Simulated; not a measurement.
# BeS: phonon dispersion

BeS (space group F4̄3m, No. 216), a = 4.877 Å. The phonons were computed with PBE from force constants that density-functional perturbation theory gave on 4 × 4 × 4 wavevectors. Acoustic and optical branches have colours of their own. The density of states is smoothed a little.

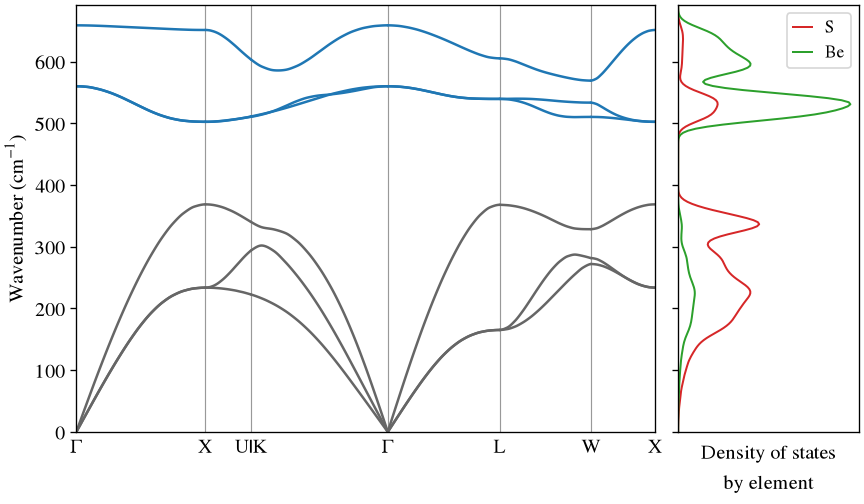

**What is the widest gap in the spectrum on these lines?** It runs from 369 to 502 cm⁻¹, with three branches below it.

**What is the highest frequency on the path, in cm⁻¹ and in meV?** 659 cm⁻¹, which is 81.7 meV.

**What do the slopes of the acoustic branches at Γ tell?** The slopes of the acoustic branches next to Γ give speeds of sound towards X of 5.5 km/s for the two transverse waves and 8.4 km/s for the longitudinal one.

**How many atoms does the primitive cell hold, judging by the number of branches?** Two: there are 6 branches, three for each atom.

Under the gap S carries about 85 % of the kinetic energy, over it Be carries about 85 %. Close to Γ the long-range electric field of the longitudinal optical vibrations matters: towards X the highest mode starts at 659 cm⁻¹, while without that field no zone-centre mode would lie above 560 cm⁻¹.

Cost of the run (DFPT phonons, PBE, BeS, 2 atoms, k-mesh 8×8×8, cutoff 1197.3 eV, q-mesh 4×4×4): 96 s of wall time on 4 threads of Arm Neoverse V2, shared host.
